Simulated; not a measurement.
# Monolayer ZrSiTe: surface electronic structure, part 4 of 4

Aim: the bands that angle-resolved photoemission would see on monolayer ZrSiTe, and the vacuum level. Spin–orbit coupling is left out of the bands unless a step names it.

DFT, LDA, plane-wave PAW, default files, scalar-relativistic.

So far, work function, upper face (eV): step 3 (relaxation) 4.91; step 4 (layer-resolved bands, DOS and potential) 4.79. Also gap on the k-mesh (eV): step 2 (the crystal that the slab is cut from) 0.149.

**6. Density and potential on the grid**

System of this step: ZrSiTe. The cell holds 6 atoms: 2 Te, 2 Zr and 2 Si. Cell: a = 3.690 Å, b = 3.690 Å, c = 21.883 Å, α = 90.0°, β = 90.0°, γ = 90.0°. It derives from ZrSiTe. How the cell was made: sheets cut from a layered crystal; 1 sheet. Regions: L1, 1 atom (1 Te); L2, 1 atom (1 Zr); L3, 2 atoms (2 Si); rest, 2 atoms (1 Zr and 1 Te). Vacuum lies along c.

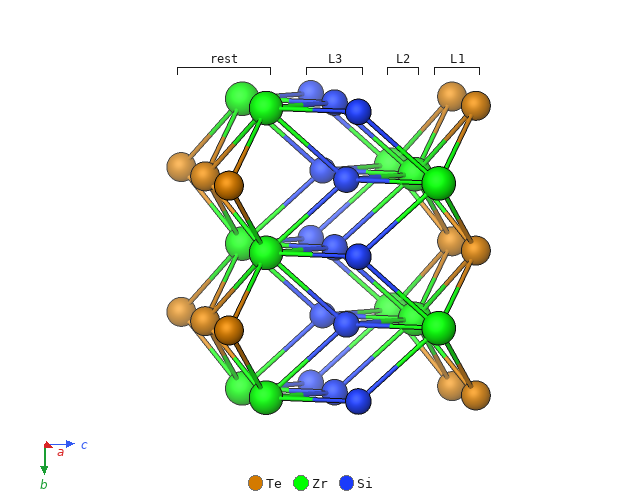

The cell of this step (tellurium orange, zirconium green, silicon blue). 2×2×1 cells are drawn. Some periodic images of atoms are drawn too.

The density, the localisation function and the potential are written on the grid, to look at the bonding.

input.yaml

```yaml
crystal:
  lattice:
    - [3.69, 0.0, 0.0]
    - [0.0, 3.69, 0.0]
    - [0.0, 0.0, 21.8832]
  atoms:
    - { symbol: Te, position: [0.5, 0.0, 0.6524555313] }
    - { symbol: Zr, position: [0.0, 0.5, 0.5946922614] }
    - { symbol: Si, position: [0.5, 0.5, 0.5] }
    - { symbol: Si, position: [0.0, 0.0, 0.5] }
    - { symbol: Zr, position: [0.5, 0.0, 0.4053077386] }
    - { symbol: Te, position: [0.0, 0.5, 0.3475444687] }
kpoints:
  mp_grid: { grid: [8, 8, 1] }
scf:
  occupations: { method: fermi_dirac, width: 0.02 }
  n_extra_bands: 8
hamiltonian:
  xc: lda
  pseudopotentials: { kind: paw }
output:
  forces: true
  write_density: true
  write_potential: true
  elf: true
  volumetric_format: npy
```

Started as:

```
$ dft run input.yaml --threads 2 --pin off --max-ram 6144MiB --backend cpu --events-out ev --progress --plain --runs-dir out
```

Numbers of over 12 decimals in the logs are rounded to 6 here.

Output:

```text
[...]
Crystal: 6 atoms, lattice volume = 297.964 Å³
Basis set: ecut = 420 eV, 5825 PW (Γ)
Bands: 40, of which v1, the nominal top of the filled ones, is band 32 counted from 1 (31 counted from 0)
Symmetry: 16 space group operations
[...]
k-points: 15 of 64
[...]
SCF iter   1: F=—  HF=-23031.535967 eV  |F-HF|=—  |Δ(HF+E_count)|=         —  Δρ=4.10e-3  dr2=6.99e-2  ethr=1.77e-3  ⟨swp⟩=8.7  Hψ=2937  notcnv=0
[...]
SCF iter   7: F=-23031.531744 eV  HF=-23031.531744 eV  |F-HF|=8.11e-9  |Δ(HF+E_count)|=   1.15e-7  Δρ=2.55e-6  dr2=2.78e-8  ethr=1.56e-10  ⟨swp⟩=18.3  Hψ=4955  notcnv=0
SCF 1 converged in 7 iterations: F = -23031.531744 eV  dr2 = 2.78e-8
[...]
SCF converged after 7 iterations
Free energy (F): -23031.531744 eV
[...]
Internal energy: -23031.526686 eV  (E = F + TS)
E sigma→0 (E₀):  -23031.529215 eV
Entropy (-TS):   -0.005058 eV (-0.843 meV/atom)
Fermi energy:    2.500160 eV
[...]
--- Forces (eV/Å), atoms counted from 1 ---
  atom   1  Te     0.00000000    -0.00000000     0.13794194
  atom   2  Zr     0.00000000     0.00000000     0.17318148
  atom   3  Si     0.00000000     0.00000000     0.00000000
  atom   4  Si    -0.00000000     0.00000000    -0.00000000
  atom   5  Zr     0.00000000     0.00000000    -0.17318148
  atom   6  Te     0.00000000    -0.00000000    -0.13794194
  max |Σ_I F_I| component: 1.19e-27 eV/Å
--- Band table (eV; the first three rows and the last of 15) ---
  k-point 0: bands = [... 28 lower, 1.1922, 1.1922, 1.5440, 1.5440, 3.5241, 3.6928, 4.2420, 4.3797, ... 4 higher]
  k-point 1: bands = [... 28 lower, 1.1324, 1.1694, 1.3694, 1.6858, 3.6907, 3.7942, 3.8227, 4.3471, ... 4 higher]
  k-point 2: bands = [... 28 lower, 0.9334, 1.0241, 1.2019, 1.9279, 3.1133, 3.3364, 4.3240, 4.6750, ... 4 higher]
  k-point 14: bands = [... 28 lower, 0.2783, 0.2783, 0.8180, 0.8180, 3.9639, 3.9639, 5.6616, 5.6616, ... 4 higher]
```

Elapsed: 7.3 s, on 2 threads of Arm Neoverse V1, shared host; peak memory 0.59 GiB; 14 s of CPU time.

This step gave:

* free energy: -23031.5317 eV
* energy at zero smearing: -23031.5292 eV
* smearing term TS: 0.005058 eV
* symmetry operations: 16

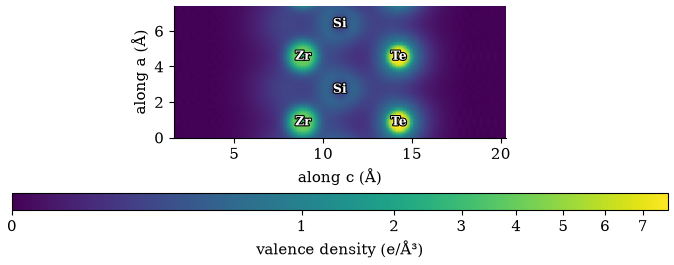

Valence density in the ca plane at fractional y = 0.000, with atoms of Te and Si and Zr within 0.2 Å of it. It is the smooth field of the valence electrons, not physical close to the nuclei. The map starts off the cell's origin, so that atoms lie inside it. The colour scale is stretched toward low values. The far vacuum is left out of the map.

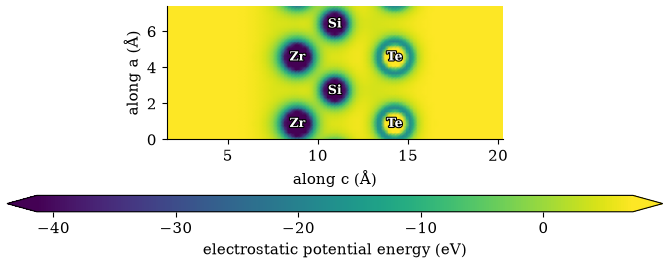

Electrostatic potential energy in the ca plane at fractional y = 0.000, with atoms of Te and Si and Zr within 0.2 Å of it. With pseudopotentials it is smooth inside the atoms' cores, unlike the true potential. The map starts off the cell's origin, so that atoms lie inside it. The far vacuum is left out of the map.

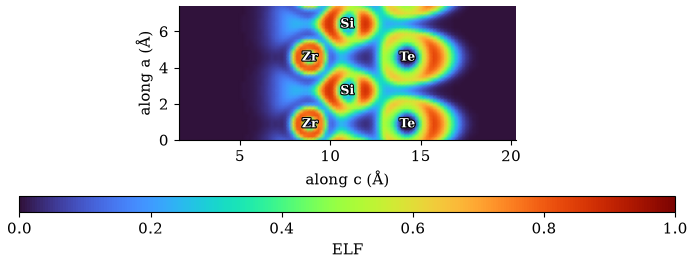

ELF in the ca plane at fractional y = 0.000, with atoms of Te and Si and Zr within 0.2 Å of it. It is the smooth field of the valence electrons, not physical close to the nuclei. The map starts off the cell's origin, so that atoms lie inside it. The far vacuum is left out of the map.

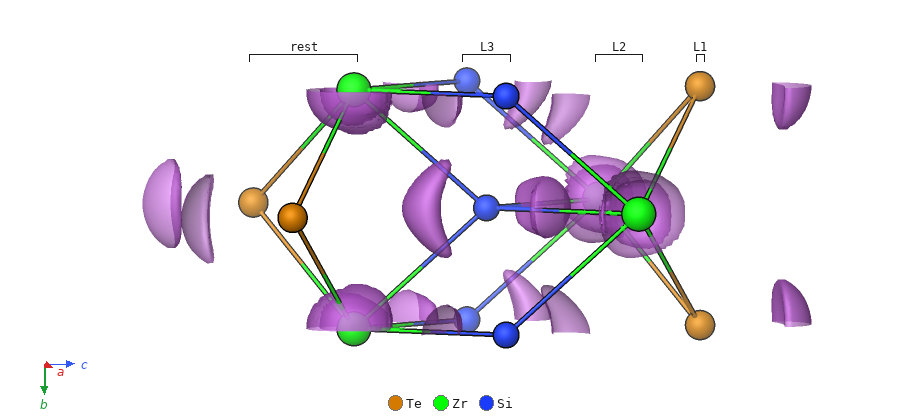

Surface of ELF = 0.79.

**7. Results**

* work function: 4.79 eV

In words: The Fermi level of monolayer ZrSiTe lies 4.79 eV below the vacuum. At 21.2 eV the valence spectrum has its highest listed peaks within 10.8 eV at 1.4 eV (Zr 4d), 3.4 eV (Zr 4d) and 4.5 eV (Zr 4d). At 1486.7 eV the valence spectrum has its highest listed peaks within 13 eV at 1.4 eV (mixed, Zr 4d leading), 2.0 eV (Te 5p), 2.9 eV (Te 5p), 3.4 eV (Te 5p) and 11.1 eV (Te 5s), and the deeper Zr 4p line at 27.0 eV is higher still (without the spin–orbit splitting that a measurement shows). The shell named is the one with most of the intensity, cross sections included, not always the one with most states there. In the main run, from 1486.7 eV towards hard X-rays the Te 5s share grows by 11 points, as its cross section falls more slowly with photon energy than those of the shells it gains on. The in-plane lattice is the parent's, not this functional's own. Small or evenly spaced maxima in the DOS and spectra can be ripples of the k-mesh. Spin–orbit coupling is left out, which matters for the heavy atoms here.

[Logs are printed without paths, hosts, clocks, repeated set-up lines and the standing remarks that a program may print on its own settings, such as how far it seeks lower states.]

[Hosts, paths, dates, database ids (printed as entryN), source tags and the programs' standing remarks are cut or masked in the printed files.]

[Maps of the electrostatic potential energy from the program leave out the sawtooth potential of an applied field or a dipole correction, so their vacuum need not be flat; work functions include it.]
